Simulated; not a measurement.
# Geometry relaxation of H2

System: H2.
Method: RKS PBE0-D4/def2-TZVP.

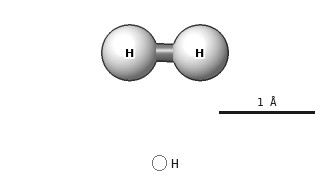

Fig. 1: The input geometry (ball-and-stick view, seen on its broad side). Bond lengths as drawn: H–H 0.75 Å.

### Input file
```yaml
crystal:
  periodic: [false, false, false]
  atoms:
    - {symbol: H, position_ang: [-0.665454, 0.292697, -2.660204]}
    - {symbol: H, position_ang: [-0.846242, 0.375178, -3.379639]}
basis:
  gaussian: {orbitals: def2-TZVP}
hamiltonian: {xc: pbe0, dispersion: d4}
relax: {f_tol: 0.005, max_steps: 200}
```

Hardware: 4 threads of Arm Neoverse V2, 23 GiB of memory available, shared host.

Run as:
```bash
dft run in.yaml --threads 4 --pin off --events-out ev --progress --plain --max-ram 9574MiB
```

### Output
```
Functional definition: PBE0
  name "PBE0"
  cite "Adamo & Barone, J. Chem. Phys. 110, 6158 (1999) doi:10.1063/1.478522"
  cite "Perdew, Burke & Ernzerhof, Phys. Rev. Lett. 77, 3865 (1996) doi:10.1103/PhysRevLett.77.3865"
  parent pbe
  parameter a = 0.25
  parameter kappa = 0.804
  parameter beta = 0.06672455060314922
  exchange = (1 - a)*pbe_x(kappa = kappa, mu = beta*pi^2/3) + a*exact_x
  correlation = pbe_c(beta = beta)
88 factors; their error is unknown
mean field evaluation 1: about -31.7044 eV, gradient 5.1e0 eV
mean field evaluation 2: about -31.7889 eV, gradient 7.4e-1 eV
mean field evaluation 4: about -31.7886 eV, gradient 6.0e-2 eV
mean field evaluation 8: about -31.7887 eV, gradient 1.7e-5 eV
mean field -31.78865148 eV, -1.1682113947 hartree, gradient 1.7e-5 eV, S^2 0.000000; 0 other end points of the search recorded, 0 dependent functions left out
the calculation of the forces begins
reference -31.78866734 eV, -1.1682119777 hartree; 1, 1 occupied and 11, 11 virtual orbitals, 88 factors
relax step   1: F+E_penalty+E_count = -31.79025810 eV  Δ(F+E_penalty+E_count) = +0.000e0 eV  max|allowed force component| = 8.949e-3 eV/Å  Δτ_max = 0.0000 Å  (15 SCF iters, accepted)
these checks for a lower state are left out or cut short: starts, cluster_reference, orbital_swaps, neighbouring_geometries, increment
88 factors; their error is unknown
mean field -31.78865276 eV, -1.1682114417 hartree, gradient 1.1e-5 eV, S^2 0.000000; 0 other end points of the search recorded, 0 dependent functions left out
the calculation of the forces begins
reference -31.78866862 eV, -1.1682120246 hartree; 1, 1 occupied and 11, 11 virtual orbitals, 88 factors
relax step   2: F+E_penalty+E_count = -31.79025930 eV  Δ(F+E_penalty+E_count) = -1.194e-6 eV  max|allowed force component| = 2.324e-4 eV/Å  Δτ_max = 0.0001 Å  (11 SCF iters, accepted)
88 factors; their error is unknown
mean field evaluation 16: about -31.7887 eV, gradient 1.1e-5 eV
mean field -31.78865276 eV, -1.1682114417 hartree, gradient 1.1e-5 eV, S^2 0.000000; 1 other end points of the search recorded, 0 dependent functions left out
the calculation of the forces begins
reference -31.78866862 eV, -1.1682120246 hartree; 1, 1 occupied and 11, 11 virtual orbitals, 88 factors
Total energy: -31.79027516 eV, -1.1682710639 hartree
Atom 0 at    -0.665484     0.292711    -2.660325 Å, force    -0.000059     0.000027    -0.000233 eV/Å
Atom 1 at    -0.846212     0.375164    -3.379518 Å, force     0.000059    -0.000027     0.000233 eV/Å
Dipole moment:     0.000000    -0.000000     0.000000 e Å
```

### Trajectory as extended XYZ (Å, eV, eV/Å), 2 frames, from step=1 to step=2
```
2
Properties=species:S:1:pos:R:3:forces:R:3 step=1 energy=-31.79026
H    -0.6655    0.2927   -2.6602   -0.0022   0.0010  -0.0089
H    -0.8462    0.3752   -3.3796    0.0022  -0.0010   0.0089
2
Properties=species:S:1:pos:R:3:forces:R:3 step=2 energy=-31.79026
H    -0.6655    0.2927   -2.6603   -0.0001   0.0000  -0.0002
H    -0.8462    0.3752   -3.3795    0.0001   0.0000   0.0002
```

### Key numbers

| quantity | value |
| --- | --- |
| outcome | converged |
| total energy | −31.7903 eV |
| mean-field energy | −31.7887 eV |
| dispersion energy | −0.0016 eV |
| SCF solution under orbital rotations | stable |
| largest force (length of the vector) at the end | under 0.001 eV/Å |
| dipole moment | 0.00 D |
| peak memory | 0.52 GiB |

The PBE0-D4/def2-TZVP relaxation behind this (2 atoms in its input) needed 0.1 s of wall time on 4 threads of Arm Neoverse V2. The machine was shared with other jobs. The program was a development build.
